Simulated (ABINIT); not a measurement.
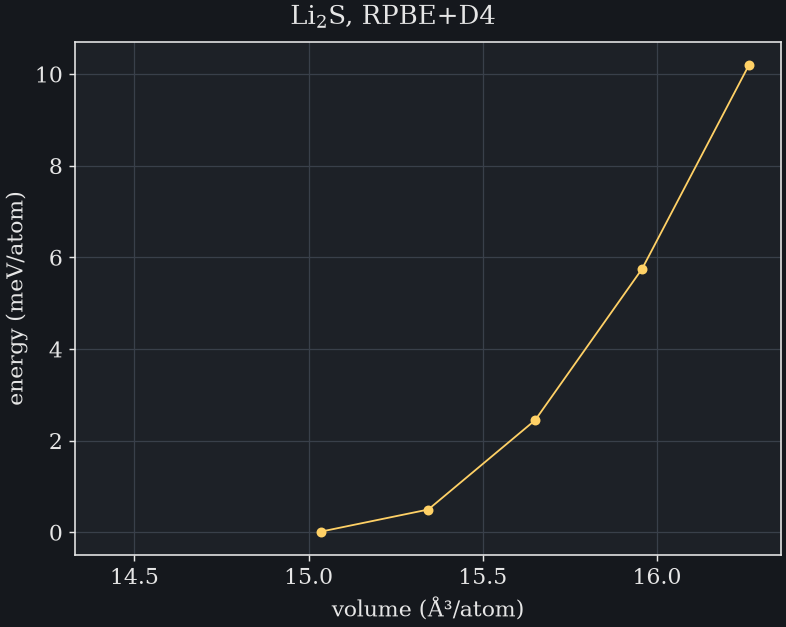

The figure shows the energy against volume for Li₂S, space group Fm-3m (No. 225).

The given structure:
```
CELL_PARAMETERS angstrom
0.00000 2.84450 2.84450
2.84450 0.00000 2.84450
2.84450 2.84450 0.00000
ATOMIC_POSITIONS crystal
S 0.00000 0.00000 0.00000
Li 0.75000 0.75000 0.75000
Li 0.25000 0.25000 0.25000
```

Method: plane-wave DFT, no spin polarisation; energies at scaled volumes of the given cell, shape and fractions fixed, counted from the fit's minimum, third-order Birch-Murnaghan fit (ABINIT 10.8.3). Level: RPBE with D4.

k mesh 8×8×8; occupations Fermi–Dirac; smearing width 0.05 eV; potentials JTH PAW PBE v2.0; wave cutoff 544.2 eV; program settings ecut fine grid 1088.46 eV.

The points at volume 14.42 Å³/atom and 14.73 Å³/atom are left out of the plot. What values does the calculation give there?

| volume (Å³/atom) | energy (meV/atom) |
| --- | --- |
| 14.42 | 4.28 |
| 14.73 | 1.25 |

Limits of the calculation: pressures at fixed basis lie under the slope of the energies.

Run time: the RPBE+D4 equation of state behind this (3 atoms in its input) took 1.7 min (wall time) on one thread of Arm Neoverse V1. The host was shared with other jobs, which can slow a run.
